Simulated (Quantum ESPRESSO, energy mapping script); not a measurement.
# Spin model of NbSeS monolayer from collinear orders

Wanted: the magnetic order of NbSeS monolayer, its couplings and an estimate of its ordering temperature, by LDA+U (0.75 eV), QE, GBRV.

Main program and level: Quantum ESPRESSO 7.5; LDA with U = 0.75 eV on Nb d, ortho-atomic projectors; plane waves, U on orthogonalised atomic orbitals unless named otherwise, collinear spin, no spin–orbit coupling.

### Step 1. The structure

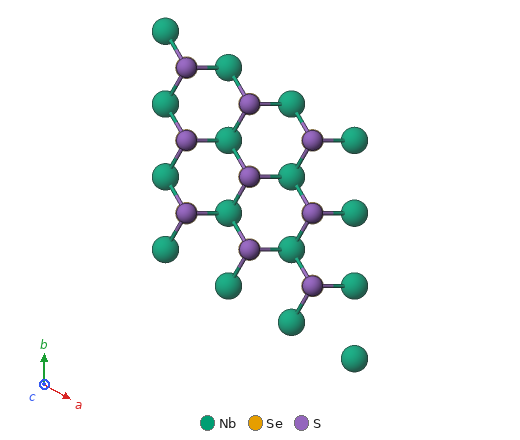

Start, viewed from above; niobium teal, selenium orange, sulfur purple. 3×3×1 cells are drawn. Bonds to atoms that aren't drawn are left out. Some periodic images of atoms are drawn too.

The cell holds 3 atoms: 1 Nb, 1 Se and 1 S. Its edges and angles: a = 3.436 Å, b = 3.436 Å, c = 18.229 Å, α = 90.0°, β = 90.0°, γ = 120.0°. It derives from NbSeS. one layer cut from the bulk crystal, unrelaxed, 15 A of vacuum. Vacuum lies along c.

The cell comes from a database of computed structures, and need not be the one that the compound takes in experiment.

A Hubbard U penalises fractional filling of the shell. It raises the cost of virtual hops to the neighbours, so couplings that rest on such hops usually weaken. These runs use Quantum ESPRESSO.

### Step 2. Probe run

One run in the crystal's own cell, under PBE with U = 1.12 eV on Nb d, ortho-atomic projectors, Quantum ESPRESSO with GBRV potentials, shows which elements keep a moment. Transition or f elements with 0.3 μB or more enter the spin model; moments induced on other atoms do not.

File pw.in:

```
&control
  calculation = 'scf'
  prefix = 'pw'
  outdir = './tmp/'
  pseudo_dir = './pseudo/'
  verbosity = 'low'
/
&system
  ibrav = 0
  nat = 3
  ntyp = 3
  ecutwfc = 45
  ecutrho = 360
  nbnd = 21
  occupations = 'smearing'
  smearing = 'fd'
  degauss = 0.00367493
  nspin = 2
  starting_magnetization(1) = 0.0769
/
&electrons
  conv_thr = 7.5e-09
  electron_maxstep = 120
  mixing_beta = 0.3
  mixing_mode = 'plain'
/
ATOMIC_SPECIES
  Nb 92.9064 Nb.upf
  Se 78.9710 Se.upf
  S 32.0600 S.upf
CELL_PARAMETERS angstrom
  3.43615685 0.00000029 0.00000000
  -1.71807868 2.97579898 0.00000000
  0.00000000 0.00000000 18.22878500
ATOMIC_POSITIONS crystal
  Nb 0.00000000 0.00000000 0.50579100
  Se 0.33333333 0.66666667 0.41143700
  S 0.33333333 0.66666667 0.58856300
K_POINTS automatic
  8 8 1 0 0 0
HUBBARD {ortho-atomic}
U Nb-4d 1.12
```

Run with:

```sh
OMP_NUM_THREADS=1 mpirun -n 8 pw.x -nk 8 -in pw.in > pw.out
```

Log:

```text
Program PWSCF v.7.5 starts
[...]
unit-cell volume          =    1257.8560 (a.u.)^3
     number of atoms/cell      =            3
[...]
number of electrons       =        25.00
     number of Kohn-Sham states=           21
     kinetic-energy cutoff     =      45.0000  Ry
     charge density cutoff     =     360.0000  Ry
     scf convergence threshold =      7.5E-09
[...]
Exchange-correlation=  SLA  PW   PBX  PBC
[...]
Hubbard projectors: ortho-atomic
     Hubbard parameters of DFT+U (Dudarev formulation) in eV:
[...]
atomic species   magnetization
[...]
6 Sym. Ops. (no inversion) found
[...]
number of k points=    10  Fermi-Dirac smearing, width (Ry)=  0.0037
[...]
Number of occupied Hubbard levels =    4.0000
     Atomic wfc used for Hubbard projectors are orthogonalized
[...]
iteration #  1     ecut=    45.00 Ry     beta= 0.30
[...]
Number of occupied Hubbard levels =    3.1942
[...]
total energy              =    -185.64915799 Ry
     estimated scf accuracy    <       0.48900297 Ry
     total magnetization       =     0.85 Bohr mag/cell
     absolute magnetization    =     1.06 Bohr mag/cell
     iteration #  2     ecut=    45.00 Ry     beta= 0.30
[...]
total energy              =    -185.72133156 Ry
     estimated scf accuracy    <       0.19205562 Ry
     total magnetization       =     0.75 Bohr mag/cell
     absolute magnetization    =     0.86 Bohr mag/cell
     iteration #  3     ecut=    45.00 Ry     beta= 0.30
[...]
total energy              =    -185.74245446 Ry
     estimated scf accuracy    <       0.02694363 Ry
     total magnetization       =     0.76 Bohr mag/cell
     absolute magnetization    =     0.86 Bohr mag/cell
[...]
total energy              =    -185.74950469 Ry
[...]
iteration # 14     ecut=    45.00 Ry     beta= 0.30
[...]
total energy              =    -185.74950477 Ry
     estimated scf accuracy    <          9.5E-09 Ry
     total magnetization       =     0.81 Bohr mag/cell
     absolute magnetization    =     0.91 Bohr mag/cell
     iteration # 15     ecut=    45.00 Ry     beta= 0.30
[...]
Magnetic moment per site  (integrated on atomic sphere of radius R)
     atom   1 (R=0.299)  charge=  9.7898  magn=  0.4662
     atom   2 (R=0.315)  charge=  4.0960  magn= -0.0211
     atom   3 (R=0.299)  charge=  4.3656  magn=  0.0146
     End of self-consistent calculation
     =================== HUBBARD OCCUPATIONS ===================
     ------------------------ ATOM    1 ------------------------
     Tr[ns(  1)] (up, down, total) =   2.40278  1.61406  4.01684
     Atomic magnetic moment for atom   1 =   0.78871
     SPIN  1
     eigenvalues:
       0.441  0.441  0.502  0.502  0.517
     eigenvectors (columns):
      -0.000  0.000 -0.000 -0.000 -1.000
      -0.591  0.787  0.159  0.079  0.000
[...]
occupation matrix ns (before diag.):
[...]
SPIN  2
     eigenvalues:
[...]
eigenvectors (columns):
[...]
occupation matrix ns (before diag.):
[...]
Number of occupied Hubbard levels =    4.0168
 ------ SPIN UP ------------
          k = 0.0000 0.0000 0.0000 (  6343 PWs)   bands (ev):
   -56.1532 -32.2320 -32.1459 -32.1459 -14.3153 -13.1606  -5.8371  -3.3105
    -3.3105  -2.1738  -1.8550  -1.8550  -0.2623   2.0044   2.0044   2.1638
[...]
k =-0.0000 0.1443 0.0000 (  6372 PWs)   bands (ev):
   -56.1497 -32.2236 -32.1870 -32.1552 -14.1395 -13.0946  -5.6119  -3.7751
[...]
k =-0.0000 0.2887 0.0000 (  6396 PWs)   bands (ev):
[...]
k =-0.0000 0.4330 0.0000 (  6430 PWs)   bands (ev):
[...]
k = 0.0000-0.5774 0.0000 (  6398 PWs)   bands (ev):
[...]
k = 0.1250 0.2165 0.0000 (  6395 PWs)   bands (ev):
[...]
k = 0.1250 0.3608 0.0000 (  6422 PWs)   bands (ev):
[...]
------ SPIN DOWN ----------
[...]
k =-0.0000 0.1443 0.0000 (  6372 PWs)   bands (ev):
[...]
k =-0.0000 0.2887 0.0000 (  6396 PWs)   bands (ev):
[...]
k =-0.0000 0.4330 0.0000 (  6430 PWs)   bands (ev):
[...]
k = 0.0000-0.5774 0.0000 (  6398 PWs)   bands (ev):
[...]
k = 0.2500 0.4330 0.0000 (  6435 PWs)   bands (ev):
[...]
3.8433   6.4382   7.1301   7.3632   7.7342
          k = 0.2500 0.5774 0.0000 (  6429 PWs)   bands (ev):
   -55.7496 -31.9121 -31.8284 -31.7737 -12.7481 -12.5616  -5.1677  -4.9410
    -4.0150  -3.6039  -3.2461  -2.2602   0.0230   1.8337   2.9119   3.1776
     3.8845   5.9876   7.0853   8.1519   8.5569
     the Fermi energy is    -0.5636 ev
!    total energy              =    -185.74950478 Ry
     estimated scf accuracy    <          4.0E-09 Ry
     smearing contrib. (-TS)   =      -0.00080688 Ry
     internal energy E=F+TS    =    -185.74869790 Ry
     The total energy is F=E-TS. E is the sum of the following terms:
     one-electron contribution =    -750.71422225 Ry
     hartree contribution      =     376.21207982 Ry
     xc contribution           =     -56.55302335 Ry
     ewald contribution        =     245.21173627 Ry
     Hubbard energy            =       0.09473161 Ry
     total magnetization       =     0.81 Bohr mag/cell
     absolute magnetization    =     0.91 Bohr mag/cell
     convergence has been achieved in  15 iterations
=------------------------------------------------------------------------------=
   JOB DONE.
=------------------------------------------------------------------------------=
```

Elapsed: 22 s, on 8 MPI ranks of Arm Neoverse V2, shared host; peak memory 1.6 GiB; 3 min of CPU time.

Spin moment in the sphere by atom:

```tsv
atom	spin moment in the sphere (μB)
Nb1	0.466
Se2	-0.021
S3	0.015
```

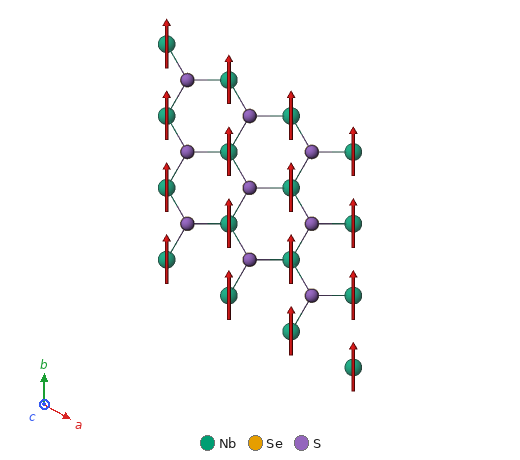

Spin moment in the sphere as arrows, the longest 0.466 μB. Up and down stand for the sign. Arrows give size and sign along the axis of quantisation, drawn up and down the page. Bonds to atoms that aren't drawn are left out. 3×3×1 cells are drawn. Some periodic images of atoms are drawn too.

The run ends ferromagnetic; Nb carries the moments.

### Step 3. Parallel start in cell A (6 atoms)

Each cell gets its own parallel run on the same mesh, so that most of the mesh error cancels in the differences.

The potential files are GBRV's for LDA; pw.x takes the functional from them.

File pw.in:

```
&control
  calculation = 'scf'
  prefix = 'pw'
  outdir = './tmp/'
  pseudo_dir = './pseudo/'
  verbosity = 'low'
/
&system
  ibrav = 0
  nat = 6
  ntyp = 3
  ecutwfc = 45
  ecutrho = 360
  nbnd = 38
  occupations = 'smearing'
  smearing = 'fd'
  degauss = 0.00367493
  nspin = 2
  starting_magnetization(1) = 0.0769
/
&electrons
  conv_thr = 1.5e-08
  electron_maxstep = 120
  mixing_beta = 0.3
  mixing_mode = 'plain'
/
ATOMIC_SPECIES
  Nb 92.9064 Nb.upf
  Se 78.9710 Se.upf
  S 32.0600 S.upf
CELL_PARAMETERS angstrom
  3.43615685 0.00000029 0.00000000
  -3.43615735 5.95159796 0.00000000
  0.00000000 0.00000000 18.22878500
ATOMIC_POSITIONS crystal
  Nb 0.00000000 0.00000000 0.50579100
  Nb 0.00000000 0.50000000 0.50579100
  Se 0.33333333 0.33333333 0.41143700
  Se 0.33333333 0.83333333 0.41143700
  S 0.33333333 0.33333333 0.58856300
  S 0.33333333 0.83333333 0.58856300
K_POINTS automatic
  12 6 1 0 0 0
HUBBARD {ortho-atomic}
U Nb-4d 0.75
```

Log:

```text
[banner, memory and clock lines left out]
Program PWSCF v.7.5 starts
[...]
unit-cell volume          =    2515.7119 (a.u.)^3
     number of atoms/cell      =            6
[...]
number of electrons       =        50.00
     number of Kohn-Sham states=           38
     kinetic-energy cutoff     =      45.0000  Ry
     charge density cutoff     =     360.0000  Ry
     scf convergence threshold =      1.5E-08
[...]
Exchange-correlation=  SLA  PZ   NOGX NOGC
[...]
Hubbard projectors: ortho-atomic
     Hubbard parameters of DFT+U (Dudarev formulation) in eV:
[...]
atomic species   magnetization
[...]
2 Sym. Ops. (no inversion) found
[...]
number of k points=    25  Fermi-Dirac smearing, width (Ry)=  0.0037
[...]
Number of occupied Hubbard levels =    8.0000
     Atomic wfc used for Hubbard projectors are orthogonalized
[...]
iteration #  1     ecut=    45.00 Ry     beta= 0.30
[...]
Number of occupied Hubbard levels =    6.4704
[...]
total energy              =    -370.81813334 Ry
     estimated scf accuracy    <       0.92592877 Ry
     total magnetization       =     1.48 Bohr mag/cell
     absolute magnetization    =     1.75 Bohr mag/cell
     iteration #  2     ecut=    45.00 Ry     beta= 0.30
[...]
total energy              =    -370.96026630 Ry
     estimated scf accuracy    <       0.43233122 Ry
     total magnetization       =     1.17 Bohr mag/cell
     absolute magnetization    =     1.30 Bohr mag/cell
     iteration #  3     ecut=    45.00 Ry     beta= 0.30
[...]
total energy              =    -371.00103985 Ry
     estimated scf accuracy    <       0.05241605 Ry
     total magnetization       =     1.15 Bohr mag/cell
     absolute magnetization    =     1.27 Bohr mag/cell
     iteration #  4     ecut=    45.00 Ry     beta= 0.30
[...]
total energy              =    -371.01434623 Ry
     estimated scf accuracy    <       0.01744025 Ry
     total magnetization       =     1.08 Bohr mag/cell
     absolute magnetization    =     1.17 Bohr mag/cell
     iteration #  5     ecut=    45.00 Ry     beta= 0.30
[...]
total energy              =    -371.01495595 Ry
     estimated scf accuracy    <       0.00684044 Ry
     total magnetization       =     1.07 Bohr mag/cell
     absolute magnetization    =     1.16 Bohr mag/cell
     iteration #  6     ecut=    45.00 Ry     beta= 0.30
[...]
total energy              =    -371.01624390 Ry
     estimated scf accuracy    <       0.00416525 Ry
     total magnetization       =     1.01 Bohr mag/cell
     absolute magnetization    =     1.08 Bohr mag/cell
     iteration #  7     ecut=    45.00 Ry     beta= 0.30
[...]
total energy              =    -371.01693441 Ry
     estimated scf accuracy    <       0.00037847 Ry
     total magnetization       =     0.92 Bohr mag/cell
     absolute magnetization    =     0.97 Bohr mag/cell
     iteration #  8     ecut=    45.00 Ry     beta= 0.30
[...]
total energy              =    -371.01726419 Ry
     estimated scf accuracy    <       0.00084695 Ry
     total magnetization       =     0.85 Bohr mag/cell
     absolute magnetization    =     0.89 Bohr mag/cell
     iteration #  9     ecut=    45.00 Ry     beta= 0.30
[...]
total energy              =    -371.01741582 Ry
     estimated scf accuracy    <       0.00022557 Ry
     total magnetization       =     0.78 Bohr mag/cell
     absolute magnetization    =     0.81 Bohr mag/cell
     iteration # 10     ecut=    45.00 Ry     beta= 0.30
[...]
total energy              =    -371.01747188 Ry
     estimated scf accuracy    <       0.00012429 Ry
     total magnetization       =     0.71 Bohr mag/cell
     absolute magnetization    =     0.74 Bohr mag/cell
[...]
total energy              =    -371.01770209 Ry
[...]
iteration # 15     ecut=    45.00 Ry     beta= 0.30
[...]
total energy              =    -371.01784018 Ry
     estimated scf accuracy    <       0.00000068 Ry
     total magnetization       =     0.11 Bohr mag/cell
     absolute magnetization    =     0.11 Bohr mag/cell
     iteration # 16     ecut=    45.00 Ry     beta= 0.30
[...]
total energy              =    -371.01782886 Ry
     estimated scf accuracy    <       0.00000025 Ry
     total magnetization       =     0.08 Bohr mag/cell
     absolute magnetization    =     0.09 Bohr mag/cell
     iteration # 17     ecut=    45.00 Ry     beta= 0.30
[...]
total energy              =    -371.01784600 Ry
     estimated scf accuracy    <       0.00000015 Ry
[...]
Atomic magnetic moment for atom   2 =   0.00395
     SPIN  1
     eigenvalues:
[...]
eigenvectors (columns):
[...]
occupation matrix ns (before diag.):
[...]
SPIN  2
     eigenvalues:
[...]
eigenvectors (columns):
[...]
occupation matrix ns (before diag.):
       0.378  0.000  0.000 -0.000  0.000
       0.000  0.431  0.000  0.000 -0.006
       0.000  0.000  0.431 -0.006 -0.000
      -0.000  0.000 -0.006  0.393 -0.000
       0.000 -0.006 -0.000 -0.000  0.393
     Number of occupied Hubbard levels =    8.1101
 ------ SPIN UP ------------
          k = 0.0000 0.0000 0.0000 ( 12741 PWs)   bands (ev):
   -56.0150 -55.9907 -32.2978 -32.1430 -32.0838 -32.0835 -32.0204 -32.0204
   -14.5331 -13.3700 -13.1458 -12.8618  -6.0430  -5.9014  -5.0771  -4.4633
    -3.7101  -3.3453  -3.3453  -2.4005  -2.3811  -1.9749  -1.9749  -1.9007
    -1.1701  -0.1819   1.5747   1.8414   1.8414   1.9273   2.0751   2.0751
     2.7873   3.4259   3.6032   4.4540   4.6413   4.7693
          k =-0.0000 0.0962 0.0000 ( 12772 PWs)   bands (ev):
   -56.0135 -55.9925 -32.2797 -32.1390 -32.0875 -32.0796 -32.0394 -32.0246
   -14.4540 -13.3398 -13.2585 -12.9005  -5.8990  -5.8015  -4.9242  -4.4681
    -3.6481  -3.5849  -3.2949  -2.6537  -2.3530  -2.0871  -1.9589  -1.8814
    -1.2663  -0.2690   1.5378   1.6811   1.8288   1.8847   1.9718   2.0231
     2.7212   3.3664   3.9971   4.6404   4.7676   5.1510
          k =-0.0000 0.1925 0.0000 ( 12792 PWs)   bands (ev):
   -56.0092 -55.9971 -32.2298 -32.1282 -32.0983 -32.0910 -32.0680 -32.0363
   -14.2304 -13.5467 -13.2550 -13.0023  -5.5438  -5.5388  -4.5912  -4.4470
[...]
2.4578   3.1758   4.6076   5.1100   5.2795   5.6319
          k = 0.0000-0.2887 0.0000 ( 12792 PWs)   bands (ev):
[...]
2.8432   2.8432   5.1543   5.1543   5.6317   5.6317
          k = 0.0833 0.0481 0.0000 ( 12765 PWs)   bands (ev):
[...]
2.8295   3.2636   3.9971   4.6404   4.7676   5.0245
          k = 0.0833 0.1443 0.0000 ( 12773 PWs)   bands (ev):
[...]
2.5429   3.3143   4.4683   4.9975   5.0847   5.6674
          k = 0.0833 0.2406 0.0000 ( 12809 PWs)   bands (ev):
[...]
2.7880   3.1561   4.9917   5.4340   5.5557   5.7951
          k = 0.1667 0.0962 0.0000 ( 12815 PWs)   bands (ev):
[...]
2.6089   3.3577   4.6076   5.1100   5.2795   5.5952
          k = 0.1667 0.1925 0.0000 ( 12806 PWs)   bands (ev):
[...]
[... cut ...]
[...]
3.2008   3.6248   5.5323   5.7649   5.9381   6.1749
          k = 0.4167 0.2406 0.0000 ( 12857 PWs)   bands (ev):
[...]
3.2636   3.3664   5.0245   5.1510   6.3010   6.6812
          k = 0.4167 0.4330 0.0000 ( 12845 PWs)   bands (ev):
[...]
k = 0.4167-0.0481 0.0000 ( 12845 PWs)   bands (ev):
[...]
k =-0.5000-0.2887 0.0000 ( 12796 PWs)   bands (ev):
[...]
k =-0.5000-0.1925 0.0000 ( 12850 PWs)   bands (ev):
[...]
k =-0.5000-0.0962 0.0000 ( 12858 PWs)   bands (ev):
[...]
k =-0.5000-0.5774 0.0000 ( 12870 PWs)   bands (ev):
[...]
------ SPIN DOWN ----------
          k = 0.0000 0.0000 0.0000 ( 12741 PWs)   bands (ev):
[...]
k =-0.0000 0.0962 0.0000 ( 12772 PWs)   bands (ev):
[...]
k =-0.0000 0.1925 0.0000 ( 12792 PWs)   bands (ev):
[...]
k = 0.0000-0.2887 0.0000 ( 12792 PWs)   bands (ev):
[...]
k = 0.0833 0.0481 0.0000 ( 12765 PWs)   bands (ev):
[...]
k = 0.2500-0.0481 0.0000 ( 12817 PWs)   bands (ev):
[...]
k = 0.3333 0.1925 0.0000 ( 12835 PWs)   bands (ev):
[...]
k = 0.3333 0.2887 0.0000 ( 12852 PWs)   bands (ev):
[...]
k = 0.3333-0.0962 0.0000 ( 12848 PWs)   bands (ev):
[...]
k = 0.3333 0.0000 0.0000 ( 12840 PWs)   bands (ev):
[...]
k = 0.4167 0.2406 0.0000 ( 12857 PWs)   bands (ev):
[...]
k = 0.4167 0.4330 0.0000 ( 12845 PWs)   bands (ev):
[...]
k = 0.4167-0.0481 0.0000 ( 12845 PWs)   bands (ev):
[...]
3.4061   3.5067   5.6331   6.0496   6.5439   6.6665
          k =-0.5000-0.2887 0.0000 ( 12796 PWs)   bands (ev):
[...]
3.4270   3.4270   4.7702   4.7702   6.4956   6.4957
          k =-0.5000-0.1925 0.0000 ( 12850 PWs)   bands (ev):
[...]
3.2646   3.2646   5.0254   5.0254   6.6822   6.6822
          k =-0.5000-0.0962 0.0000 ( 12858 PWs)   bands (ev):
[...]
-0.9984  -0.9984   1.4609   1.4609   1.9877   1.9878   2.6100   2.6100
     3.3588   3.3588   5.5961   5.5961   6.8991   6.8991
          k =-0.5000-0.5774 0.0000 ( 12870 PWs)   bands (ev):
   -55.9893 -55.9893 -32.2449 -32.2449 -32.1334 -32.1333 -32.0818 -32.0818
   -13.1616 -13.1616 -12.8515 -12.8515  -5.4340  -5.4340  -5.1359  -5.1359
    -4.3147  -4.3147  -3.7005  -3.7004  -3.4350  -3.4350  -2.2714  -2.2714
    -0.9902  -0.9902   1.4061   1.4061   2.0047   2.0047   2.4581   2.4581
     3.4849   3.4849   6.0400   6.0400   6.7697   6.7697
     the Fermi energy is    -1.0279 ev
!    total energy              =    -371.01784705 Ry
     estimated scf accuracy    <          8.6E-09 Ry
     smearing contrib. (-TS)   =      -0.00373854 Ry
     internal energy E=F+TS    =    -371.01410851 Ry
     The total energy is F=E-TS. E is the sum of the following terms:
     one-electron contribution =   -1502.24236695 Ry
     hartree contribution      =     752.56291320 Ry
     xc contribution           =    -111.89073600 Ry
     ewald contribution        =     490.42347254 Ry
     Hubbard energy            =       0.13260870 Ry
     total magnetization       =     0.01 Bohr mag/cell
     absolute magnetization    =     0.01 Bohr mag/cell
     convergence has been achieved in  19 iterations
```

The job ended after 2.5 min (8 MPI ranks; peak memory 3.2 GiB).

No atom keeps a moment above 0.05 μB.

The run ends non-magnetic, not as typed: a moment turned or collapsed in the SCF or in the program's search for a lower state.

[end of part 1 of 2]

[Logs and program files are shortened in this print: banners, set-up blocks, solver, clock and traceback lines can be left out without a mark of their own.]

[Logs are printed without paths, hosts, clocks, repeated set-up lines and the standing remarks that a program may print on its own settings, such as how far it seeks lower states.]

[Hosts, paths, dates, database ids (printed as entryN), source tags and the programs' standing remarks are cut or masked in the printed files.]

[Where a cell is said to come from a database of computed structures, the database is the Materials Project.]
